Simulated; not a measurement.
# A sum rule for SnS₂

Berndtite-2T (SnS₂), trigonal, space group P3̄m1 (No. 164), with a = 3.652 Å and c = 6.064 Å. The program computed the response with PBEsol, for independent particles, on a mesh of 12 × 12 × 6 k-points with the bands interpolated in between, with Gaussian lines of 0.17 eV full width. The field points across the optic axis.

All transitions between bands add to the electrons' share of the dielectric constant, ε∞, each weighted by the inverse of its energy.

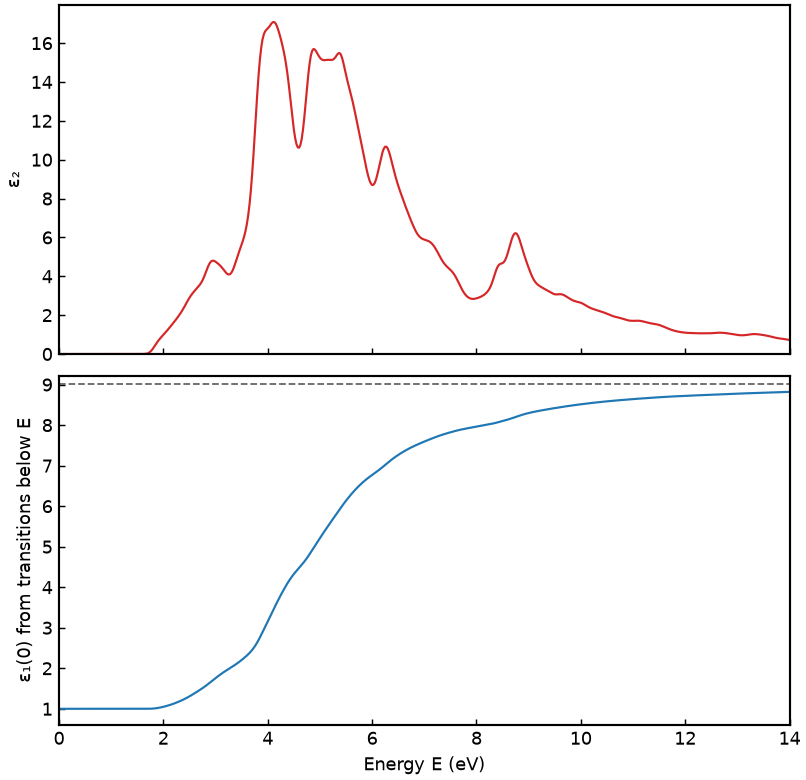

The lower curve adds up the transitions by ε₁(0) = 1 + (2/π) ∫ ε₂(E)/E dE, from zero to the energy on the axis. The dashed line marks where the run's own curve of ε₁ starts, 9.03. Half of what exceeds 1 is reached at 4.9 eV; transitions above 8 eV add 1.06. The integral ends at 8.82, so a small part comes from transitions beyond the plot. Weighted with E instead of 1/E, the same integral counts electrons: up to 14 eV it comes to 12.7 electrons for each SnS₂.

Without local fields ε∞ as a rule comes out larger than with them. Excitons are missing, so measured absorption is stronger near its onset. Since PBEsol tends to underestimate gaps, a measured ε∞ is probably lower. Spin–orbit coupling, sizeable for Sn, isn't included.

Measured cost: 45 s on 4 threads of Intel Xeon at 2.50GHz (Skylake/Cascade Lake), shared host (SCF, optical response and bands, PBEsol, SnS2, 3 atoms, k-mesh 7×7×4, cutoff 420 eV, dense mesh 12×12×6).
